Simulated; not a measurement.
**Pt: a strain scan and further scans**

The task, for Pt: strain the cell along the Voigt pattern (0, 0, 0, 0, 0, 1) and strain the cell in the xy plane and along z independently.

The COD entry's cell or inner coordinates are ideal or old and differ from later refinements, so a difference from it is no clean test against experiment.

Program: an electronic-structure code. Level of theory: DFT LDA, scalar-relativistic, plane waves, PAW. These are calculated values, not measurements.

1 further run of the same task is left out (it didn't finish).

### Step 1. The structure to begin with

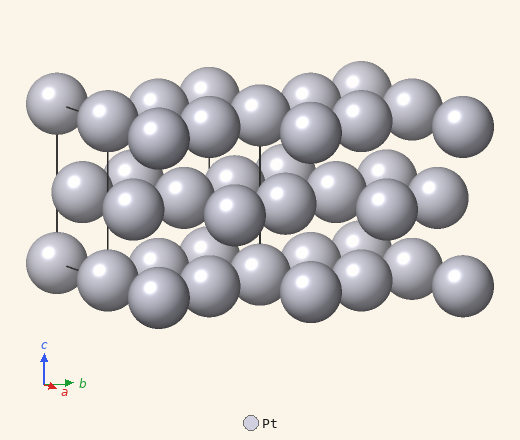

The starting structure, seen slightly off an axis (platinum light grey). 2×2×1 cells are drawn. Atoms on the faces are drawn again on the opposite ones. The cell drawn here is the conventional one.

Structure file:

```cif
data_structure
_symmetry_space_group_name_H-M 'Fm-3m'
_symmetry_Int_Tables_number 225
_cell_length_a 3.9158
_cell_length_b 3.9158
_cell_length_c 3.9158
_cell_angle_alpha 90.000
_cell_angle_beta 90.000
_cell_angle_gamma 90.000
_cell_volume 60.04
loop_
_atom_site_label
_atom_site_type_symbol
_atom_site_symmetry_multiplicity
_atom_site_Wyckoff_symbol
_atom_site_fract_x
_atom_site_fract_y
_atom_site_fract_z
_atom_site_occupancy
Pt1 Pt 4 a 0.00000 0.00000 0.00000 1
```

The structure comes from the Crystallography Open Database.

### Step 2. Quick check of gap, pressure and forces

The input, input.yaml:

```yaml
crystal:
  lattice:
    - [0.0, 1.9579, 1.9579]
    - [1.9579, 0.0, 1.9579]
    - [1.9579, 1.9579, 0.0]
  atoms:
    - { symbol: Pt, position: [0.0, 0.0, 0.0] }
basis:
  ecutwfc: 420
kpoints:
  mp_grid: { grid: [8, 8, 8] }
hamiltonian:
  xc: lda
scf:
  occupations: { method: gaussian, width: 0.1 }
output:
  forces: true
  stress: true
  eigenvalues: true
```

Started as:

```sh
> dft run input.yaml --threads 1 --pin off --max-ram 1228MiB --backend cpu --events-out ev --progress --plain --runs-dir out
```

Log, shortened:

```text
Warning: RAYON_NUM_THREADS=1 ignored (pool sized by the plan → 1); use --threads N
[...]
Pseudopotentials: kind: paw
Pseudopotential: Pt, paw, valence charge 18, recommended cutoff 420 eV (normal), Pt.paw
Functional definition: SPW92
[...]
Crystal: 1 atoms, lattice volume = 15.011 Å³
Basis set: ecut = 420 eV, 283 PW (Γ)
Bands: 13, of which v1, the nominal top of the filled ones, is band 9 counted from 1 (8 counted from 0)
Symmetry: 48 space group operations
Space group: Fm-3m (ITA 225), of the structure as read, at distance tolerance 2.5e-5 Å
k-points: 29 of 512
[...]
SCF iter   1: F=—  HF=-12244.979941 eV  |F-HF|=—  |Δ(HF+E_count)|=         —  Δρ=9.03e-3  dr2=7.42e-3  ethr=1.77e-3  ⟨swp⟩=5.0  Hψ=2118  notcnv=0
[...]
SCF iter   6: F=-12244.976844 eV  HF=-12244.976844 eV  |F-HF|=1.82e-12  |Δ(HF+E_count)|=  6.00e-11  Δρ=4.17e-7  dr2=7.52e-12  ethr=2.54e-12  ⟨swp⟩=1.5  Hψ=1170  notcnv=0
[...]
SCF converged after 6 iterations
Free energy (F): -12244.976844 eV
[...]
E sigma→0 (E₀):  -12244.972440 eV
Entropy (-TS):   -0.008808 eV (-8.808 meV/atom)
Fermi energy:    23.115171 eV
[...]
--- Forces (eV/Å), atoms counted from 1 ---
  atom   1  Pt    -0.00000000    -0.00000000     0.00000000
[...]
--- Stress (GPa, compression-positive) ---
       -5.558087       0.000000      -0.000000
        0.000000      -5.558087       0.000000
       -0.000000       0.000000      -5.558087
  P = ⅓ Tr σ = -5.5581 GPa (-55.581 kbar)
--- Band table (eV; the first three rows and the last of 29) ---
  k-point 0: bands = ["-75.5261", "-29.4024", "-29.4024", "-29.4024", "12.8301", "19.3025", "19.3025", "19.3025", "21.5055", "21.5055", "37.8118", "42.7193", "42.7193"]
[...]
```

It took 0.99 s on 1 thread of an Arm CPU, shared host; peak memory 0.24 GiB.

The cell is taken as given, not relaxed at this level.

### Step 3. Zero of the scan

The input, input.yaml:

```yaml
crystal:
  lattice:
    - [0.0, 1.9579, 1.9579]
    - [1.9579, 0.0, 1.9579]
    - [1.9579, 1.9579, 0.0]
  atoms:
    - { symbol: Pt, position: [0.0, 0.0, 0.0] }
basis:
  ecutwfc: 420
kpoints:
  mp_grid: { grid: [20, 20, 20] }
hamiltonian:
  xc: lda
scf:
  occupations: { method: gaussian, width: 0.15 }
output:
  forces: true
  stress: true
  eigenvalues: true
  write_density: true
  write_potential: true
  elf: true
  volumetric_format: npy
```

Started as:

```sh
> dft run input.yaml --threads 1 --pin off --max-ram 1228MiB --backend cpu --events-out ev --progress --plain --runs-dir out
```

Log, shortened:

```text
Warning: RAYON_NUM_THREADS=1 ignored (pool sized by the plan → 1); use --threads N
[...]
Pseudopotentials: kind: paw
Pseudopotential: Pt, paw, valence charge 18, recommended cutoff 420 eV (normal), Pt.paw
Functional definition: SPW92
[...]
Crystal: 1 atoms, lattice volume = 15.011 Å³
Basis set: ecut = 420 eV, 283 PW (Γ)
Bands: 13, of which v1, the nominal top of the filled ones, is band 9 counted from 1 (8 counted from 0)
Symmetry: 48 space group operations
Space group: Fm-3m (ITA 225), of the structure as read, at distance tolerance 2.5e-5 Å
k-points: 256 of 8000
[...]
SCF iter   1: F=—  HF=-12244.995817 eV  |F-HF|=—  |Δ(HF+E_count)|=         —  Δρ=6.63e-3  dr2=2.74e-3  ethr=1.77e-3  ⟨swp⟩=5.0  Hψ=18179  notcnv=0
[...]
SCF iter   6: F=-12244.994732 eV  HF=-12244.994732 eV  |F-HF|=1.09e-10  |Δ(HF+E_count)|=  2.95e-10  Δρ=9.77e-7  dr2=1.49e-10  ethr=6.65e-12  ⟨swp⟩=3.9  Hψ=16156  notcnv=0
[...]
SCF converged after 6 iterations
Free energy (F): -12244.994732 eV
[...]
E sigma→0 (E₀):  -12244.984951 eV
Entropy (-TS):   -0.019562 eV (-19.562 meV/atom)
Fermi energy:    23.191287 eV
[...]
--- Forces (eV/Å), atoms counted from 1 ---
  atom   1  Pt     0.00000000     0.00000000     0.00000000
[...]
--- Stress (GPa, compression-positive) ---
       -4.876855       0.000000      -0.000000
        0.000000      -4.876855      -0.000000
       -0.000000      -0.000000      -4.876855
  P = ⅓ Tr σ = -4.8769 GPa (-48.769 kbar)
--- Band table (eV; the first three rows and the last of 256) ---
  k-point 0: bands = ["-75.4671", "-29.3488", "-29.3488", "-29.3488", "12.8313", "19.3323", "19.3323", "19.3323", "21.5414", "21.5414", "37.8088", "42.7187", "42.7187"]
[...]
```

Wall time 6.1 s (1 thread of an Arm CPU, shared host); peak memory 0.31 GiB.

Axes a, b and c in the maps are those of this run's conventional cell (a, b, c = 3.916, 3.916, 3.916 Å).

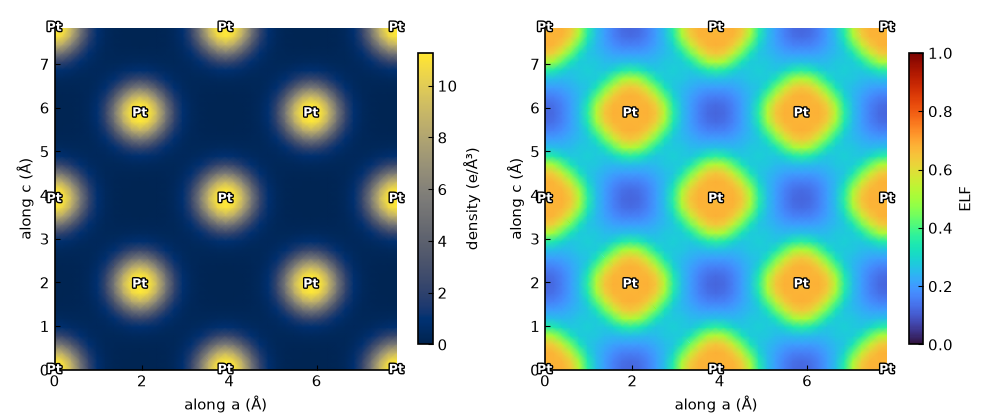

Density (left) and ELF (right) in a lattice plane of the grid's cell (edges 3.92 and 3.92 Å, at 0.000 of the third edge), which holds Pt. Only atoms in the plane are labelled. Both are smooth fields of the valence electrons: close to the nuclei they are not physical.

The reference gives a free energy of -12244.9947 eV, pressure -4.88 GPa, largest force 0.000 eV/Å and gap on the mesh none (metal).

### Step 4. Next: a strain scan

The cell is strained by ε times the Voigt pattern (0, 0, 0, 0, 0, 1) (xx, yy, zz, yz, xz, xy; engineering shear), with fractional coordinates fixed (clamped ions). The stress on the pattern is the sum of the stress components weighted by it, tension positive.

### Step 5. Point ε = -0.0600

The input, input.yaml:

```yaml
crystal:
  lattice:
    - [-0.058737, 1.9579, 1.9579]
    - [1.9579, -0.058737, 1.9579]
    - [1.899163, 1.899163, 0.0]
  atoms:
    - { symbol: Pt, position: [0.0, 0.0, 0.0] }
basis:
  ecutwfc: 420
kpoints:
  mp_grid: { grid: [20, 20, 20] }
hamiltonian:
  xc: lda
scf:
  occupations: { method: gaussian, width: 0.15 }
output:
  forces: true
  stress: true
  eigenvalues: true
```

Started as:

```sh
> dft run input.yaml --threads 1 --pin off --max-ram 1228MiB --backend cpu --events-out ev --progress --plain --runs-dir out
```

Log, shortened:

```text
Warning: RAYON_NUM_THREADS=1 ignored (pool sized by the plan → 1); use --threads N
[...]
Pseudopotentials: kind: paw
Pseudopotential: Pt, paw, valence charge 18, recommended cutoff 420 eV (normal), Pt.paw
Functional definition: SPW92
[...]
Crystal: 1 atoms, lattice volume = 14.997 Å³
Basis set: ecut = 420 eV, 303 PW (Γ)
Bands: 13, of which v1, the nominal top of the filled ones, is band 9 counted from 1 (8 counted from 0)
Symmetry: 8 space group operations
Space group: Immm (ITA 71), of the structure as read, at distance tolerance 2.5e-5 Å
k-points: 1166 of 8000
[...]
SCF iter   1: F=—  HF=-12244.982976 eV  |F-HF|=—  |Δ(HF+E_count)|=         —  Δρ=6.83e-3  dr2=2.74e-3  ethr=1.77e-3  ⟨swp⟩=5.0  Hψ=83483  notcnv=0
[...]
SCF iter   6: F=-12244.981932 eV  HF=-12244.981932 eV  |F-HF|=3.46e-11  |Δ(HF+E_count)|=  6.66e-10  Δρ=1.20e-6  dr2=7.62e-11  ethr=1.01e-11  ⟨swp⟩=1.2  Hψ=45458  notcnv=0
[...]
SCF converged after 6 iterations
Free energy (F): -12244.981932 eV
[...]
E sigma→0 (E₀):  -12244.972831 eV
Entropy (-TS):   -0.018202 eV (-18.202 meV/atom)
Fermi energy:    23.207334 eV
[...]
--- Forces (eV/Å), atoms counted from 1 ---
  atom   1  Pt     0.00000000     0.00000000     0.00000000
[...]
--- Stress (GPa, compression-positive) ---
       -2.699934       4.873951      -0.000000
        4.873951      -2.699934       0.000000
        0.000000       0.000000      -6.062752
  P = ⅓ Tr σ = -3.8209 GPa (-38.209 kbar)
--- Band table (eV; the first three rows and the last of 1166) ---
  k-point 0: bands = ["-75.4465", "-29.3535", "-29.3268", "-29.2950", "12.8475", "18.9943", "19.2294", "19.7393", "21.5998", "21.6340", "37.7832", "41.8241", "42.8069"]
[...]
```

Run time: 19 s. Hardware: 1 thread of an Arm CPU, shared host; peak memory 0.47 GiB.

### Step 6. At ε = 0.0450

input.yaml, as its differences from that of step 5:

```diff
@@ -2,5 +2,5 @@
   lattice:
-    - [-0.058737, 1.9579, 1.9579]
-    - [1.9579, -0.058737, 1.9579]
-    - [1.899163, 1.899163, 0.0]
+    - [0.04405275, 1.9579, 1.9579]
+    - [1.9579, 0.04405275, 1.9579]
+    - [2.00195275, 2.00195275, 0.0]
   atoms:
```

Started as:

```sh
> dft run input.yaml --threads 1 --pin off --max-ram 1228MiB --backend cpu --events-out ev --progress --plain --runs-dir out
```

Log, shortened:

```text
Warning: RAYON_NUM_THREADS=1 ignored (pool sized by the plan → 1); use --threads N
[...]
Pseudopotentials: kind: paw
Pseudopotential: Pt, paw, valence charge 18, recommended cutoff 420 eV (normal), Pt.paw
Functional definition: SPW92
[...]
Crystal: 1 atoms, lattice volume = 15.003 Å³
Basis set: ecut = 420 eV, 295 PW (Γ)
Bands: 13, of which v1, the nominal top of the filled ones, is band 9 counted from 1 (8 counted from 0)
Symmetry: 8 space group operations
Space group: Immm (ITA 71), of the structure as read, at distance tolerance 2.5e-5 Å
k-points: 1166 of 8000
[...]
SCF iter   1: F=—  HF=-12244.988753 eV  |F-HF|=—  |Δ(HF+E_count)|=         —  Δρ=6.75e-3  dr2=2.76e-3  ethr=1.77e-3  ⟨swp⟩=5.0  Hψ=83105  notcnv=0
[...]
SCF iter   6: F=-12244.987701 eV  HF=-12244.987701 eV  |F-HF|=4.55e-11  |Δ(HF+E_count)|=   2.12e-9  Δρ=1.28e-6  dr2=7.64e-11  ethr=3.07e-11  ⟨swp⟩=1.5  Hψ=45825  notcnv=0
[...]
SCF converged after 6 iterations
Free energy (F): -12244.987701 eV
[...]
E sigma→0 (E₀):  -12244.978320 eV
Entropy (-TS):   -0.018760 eV (-18.760 meV/atom)
Fermi energy:    23.200008 eV
[...]
--- Forces (eV/Å), atoms counted from 1 ---
  atom   1  Pt     0.00000000    -0.00000000     0.00000000
[...]
--- Stress (GPa, compression-positive) ---
       -3.643491      -3.522307      -0.000000
       -3.522307      -3.643491      -0.000000
       -0.000000      -0.000000      -5.574074
  P = ⅓ Tr σ = -4.2870 GPa (-42.870 kbar)
--- Band table (eV; the first three rows and the last of 1166) ---
  k-point 0: bands = ["-75.4555", "-29.3579", "-29.3365", "-29.3121", "12.8404", "19.0728", "19.2733", "19.6305", "21.5742", "21.5947", "37.7942", "42.0351", "42.7684"]
[...]
```

Run time: 23 s. Hardware: 1 thread of an Arm CPU, shared host; peak memory 0.47 GiB.

### Step 7. Point ε = -0.0300

input.yaml, as its differences from that of step 6:

```diff
@@ -2,5 +2,5 @@
   lattice:
-    - [0.04405275, 1.9579, 1.9579]
-    - [1.9579, 0.04405275, 1.9579]
-    - [2.00195275, 2.00195275, 0.0]
+    - [-0.0293685, 1.9579, 1.9579]
+    - [1.9579, -0.0293685, 1.9579]
+    - [1.9285315, 1.9285315, 0.0]
   atoms:
```

Started as:

```sh
> dft run input.yaml --threads 1 --pin off --max-ram 1228MiB --backend cpu --events-out ev --progress --plain --runs-dir out
```

Log, shortened:

```text
Warning: RAYON_NUM_THREADS=1 ignored (pool sized by the plan → 1); use --threads N
[...]
Pseudopotentials: kind: paw
Pseudopotential: Pt, paw, valence charge 18, recommended cutoff 420 eV (normal), Pt.paw
Functional definition: SPW92
[...]
Crystal: 1 atoms, lattice volume = 15.007 Å³
Basis set: ecut = 420 eV, 295 PW (Γ)
Bands: 13, of which v1, the nominal top of the filled ones, is band 9 counted from 1 (8 counted from 0)
Symmetry: 8 space group operations
Space group: Immm (ITA 71), of the structure as read, at distance tolerance 2.5e-5 Å
k-points: 1166 of 8000
[...]
SCF iter   1: F=—  HF=-12244.992714 eV  |F-HF|=—  |Δ(HF+E_count)|=         —  Δρ=6.69e-3  dr2=2.75e-3  ethr=1.77e-3  ⟨swp⟩=5.0  Hψ=83039  notcnv=0
[...]
SCF iter   6: F=-12244.991662 eV  HF=-12244.991662 eV  |F-HF|=3.64e-11  |Δ(HF+E_count)|=  3.07e-10  Δρ=9.81e-7  dr2=5.85e-11  ethr=4.80e-12  ⟨swp⟩=1.0  Hψ=45991  notcnv=0
[...]
SCF converged after 6 iterations
Free energy (F): -12244.991662 eV
[...]
E sigma→0 (E₀):  -12244.982070 eV
Entropy (-TS):   -0.019184 eV (-19.184 meV/atom)
Fermi energy:    23.195062 eV
[...]
--- Forces (eV/Å), atoms counted from 1 ---
  atom   1  Pt    -0.00000000    -0.00000000     0.00000000
[...]
--- Stress (GPa, compression-positive) ---
       -4.325732       2.280810       0.000000
        2.280810      -4.325732      -0.000000
        0.000000      -0.000000      -5.197163
  P = ⅓ Tr σ = -4.6162 GPa (-46.162 kbar)
--- Band table (eV; the first three rows and the last of 1166) ---
  k-point 0: bands = ["-75.4620", "-29.3584", "-29.3433", "-29.3269", "12.8353", "19.1552", "19.3057", "19.5266", "21.5560", "21.5655", "37.8022", "42.2543", "42.7408"]
[...]
```

It took 19 s on 1 thread of an Arm CPU, shared host; peak memory 0.47 GiB.

### Step 8. Changing settings: basis.precision f64, eigensolver.kind davidson, accuracy high, ecutwfc left out

input.yaml, as its differences from that of step 7:

```diff
@@ -8,3 +8,3 @@
 basis:
-  ecutwfc: 420
+  precision: f64
 kpoints:
@@ -15,5 +15,7 @@
   occupations: { method: gaussian, width: 0.15 }
+  eigensolver: { kind: davidson }
 output:
   forces: true
+  eigenvalues: true
   stress: true
-  eigenvalues: true
+accuracy: high
```

Started as:

```sh
> dft run input.yaml --threads 1 --pin off --max-ram 1228MiB --backend cpu --events-out ev --progress --plain --runs-dir out
```

Log, shortened:

```text
Warning: RAYON_NUM_THREADS=1 ignored (pool sized by the plan → 1); use --threads N
[...]
Pseudopotentials: kind: paw
Pseudopotential: Pt, paw, valence charge 18, recommended cutoff 420 eV (normal), Pt.paw
Functional definition: SPW92
[...]
Crystal: 1 atoms, lattice volume = 15.007 Å³
Basis set: ecut = 420 eV, 295 PW (Γ)
Bands: 13, of which v1, the nominal top of the filled ones, is band 9 counted from 1 (8 counted from 0)
Symmetry: 8 space group operations
Space group: Immm (ITA 71), of the structure as read, at distance tolerance 2.5e-5 Å
k-points: 1166 of 8000
[...]
SCF iter   1: F=—  HF=-12244.992375 eV  |F-HF|=—  |Δ(HF+E_count)|=         —  Δρ=6.78e-3  dr2=2.95e-3  ethr=1.77e-3  ⟨swp⟩=7.0  Hψ=65015  notcnv=0
[...]
SCF iter   7: F=-12244.991662 eV  HF=-12244.991662 eV  |F-HF|=1.82e-12  |Δ(HF+E_count)|=  3.46e-11  Δρ=1.85e-7  dr2=2.84e-12  ethr=1.00e-12  ⟨swp⟩=3.0  Hψ=28576  notcnv=0
the search or the solves at the SCF's close seem to have found levels that the self-consistency loop had missed (the run counts 1). By its estimate they hold under 1e-12 electrons; where the run keeps them, the occupations were computed again with them
[...]
SCF converged after 7 iterations
Free energy (F): -12244.991662 eV
[...]
E sigma→0 (E₀):  -12244.982070 eV
Entropy (-TS):   -0.019184 eV (-19.184 meV/atom)
Fermi energy:    23.195059 eV
[...]
--- Forces (eV/Å), atoms counted from 1 ---
  atom   1  Pt    -0.00000000    -0.00000000    -0.00000000
[...]
--- Stress (GPa, compression-positive) ---
       -4.325738       2.280872       0.000000
        2.280872      -4.325738      -0.000000
        0.000000      -0.000000      -5.197142
  P = ⅓ Tr σ = -4.6162 GPa (-46.162 kbar)
--- Band table (eV; the first three rows and the last of 1166) ---
  k-point 0: bands = ["-75.4620", "-29.3584", "-29.3433", "-29.3269", "12.8353", "19.1552", "19.3057", "19.5266", "21.5560", "21.5655", "37.8022", "42.2543", "42.7408"]
[...]
```

Run time: 31 s. Hardware: 1 thread of an Arm CPU, shared host; peak memory 0.42 GiB.

| run | ending | energy change | pressure (GPa) | gap (eV) | force (eV/Å) | cycles | time |
| --- | --- | --- | --- | --- | --- | --- | --- |
| step 7 | converged | 0 | -4.6 | 0.00 | 0.00 | 6 | 19 s |
| variant | converged | 0.0 meV/atom | -4.6 | 0.00 | 0.00 | 7 | 31 s |

With the changed arithmetic precision and solver the energy agrees within 0.5 meV/atom. Cost: 7 SCF cycles against 6, 31 s against 19 s.

### Step 9. Results of the scan

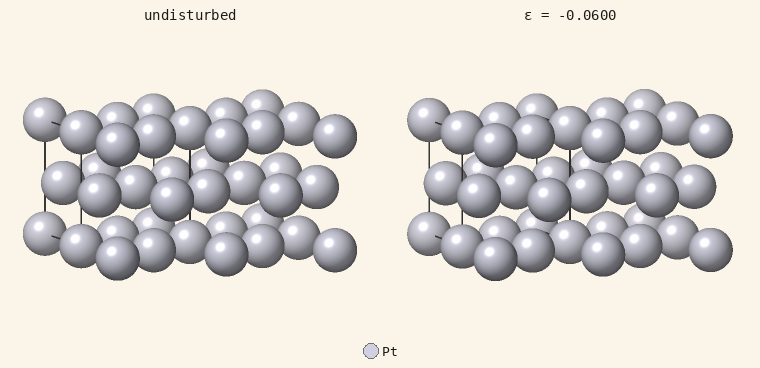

The undisturbed cell and the costliest point of the scan, at one scale, with neighbouring cells.

Collected from the runs (energy zero: the undisturbed cell):

```
      ε  ΔE (meV/atom)  stress on the pattern (GPa)  pressure (GPa)
-0.0600           12.8                        -4.87            -3.8
-0.0300            3.1                        -2.28            -4.6
 0.0000            0.0                         0.00            -4.9
 0.0450            7.0                         3.52            -4.3
```

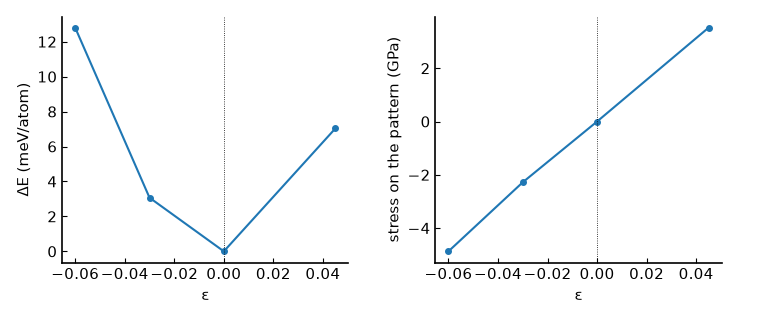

ΔE and stress on the pattern along the scan.

### Step 10. Next: a two-dimensional strain map

The cell is strained by p along both x and y and by q along z, with fractional coordinates fixed.

### Step 11. At p = -0.050, q = -0.050

input.yaml, as its differences from that of step 7:

```diff
@@ -2,5 +2,5 @@
   lattice:
-    - [-0.0293685, 1.9579, 1.9579]
-    - [1.9579, -0.0293685, 1.9579]
-    - [1.9285315, 1.9285315, 0.0]
+    - [0.0, 1.860005, 1.860005]
+    - [1.860005, 0.0, 1.860005]
+    - [1.860005, 1.860005, 0.0]
   atoms:
```

Started as:

```sh
> dft run input.yaml --threads 1 --pin off --max-ram 1228MiB --backend cpu --events-out ev --progress --plain --runs-dir out
```

Log, shortened:

```text
Warning: RAYON_NUM_THREADS=1 ignored (pool sized by the plan → 1); use --threads N
[...]
Pseudopotentials: kind: paw
Pseudopotential: Pt, paw, valence charge 18, recommended cutoff 420 eV (normal), Pt.paw
Functional definition: SPW92
[...]
Crystal: 1 atoms, lattice volume = 12.870 Å³
Basis set: ecut = 420 eV, 259 PW (Γ)
Bands: 13, of which v1, the nominal top of the filled ones, is band 9 counted from 1 (8 counted from 0)
Symmetry: 48 space group operations
Space group: Fm-3m (ITA 225), of the structure as read, at distance tolerance 2.3e-5 Å
k-points: 256 of 8000
[...]
SCF iter   1: F=—  HF=-12244.689507 eV  |F-HF|=—  |Δ(HF+E_count)|=         —  Δρ=6.54e-3  dr2=1.61e-3  ethr=1.77e-3  ⟨swp⟩=5.0  Hψ=18338  notcnv=0
[...]
SCF iter   6: F=-12244.688861 eV  HF=-12244.688861 eV  |F-HF|=6.51e-10  |Δ(HF+E_count)|=   5.95e-9  Δρ=3.65e-6  dr2=1.02e-9  ethr=8.73e-11  ⟨swp⟩=2.0  Hψ=9905  notcnv=0
[...]
SCF converged after 6 iterations
Free energy (F): -12244.688861 eV
[...]
E sigma→0 (E₀):  -12244.681459 eV
Entropy (-TS):   -0.014805 eV (-14.805 meV/atom)
Fermi energy:    28.406540 eV
[...]
--- Forces (eV/Å), atoms counted from 1 ---
  atom   1  Pt     0.00000000     0.00000000    -0.00000000
[...]
--- Stress (GPa, compression-positive) ---
       60.401650       0.000000       0.000000
        0.000000      60.401650      -0.000000
        0.000000       0.000000      60.401650
  P = ⅓ Tr σ = 60.4016 GPa (604.016 kbar)
--- Band table (eV; the first three rows and the last of 256) ---
  k-point 0: bands = ["-70.8853", "-24.6491", "-24.6491", "-24.6491", "16.2020", "23.4589", "23.4589", "23.4589", "26.2868", "26.2868", "42.4415", "48.2349", "48.2349"]
[...]
```

It took 4.3 s on 1 thread of an Arm CPU, shared host; peak memory 0.3 GiB.

(Part 1 of 2 ends here.)
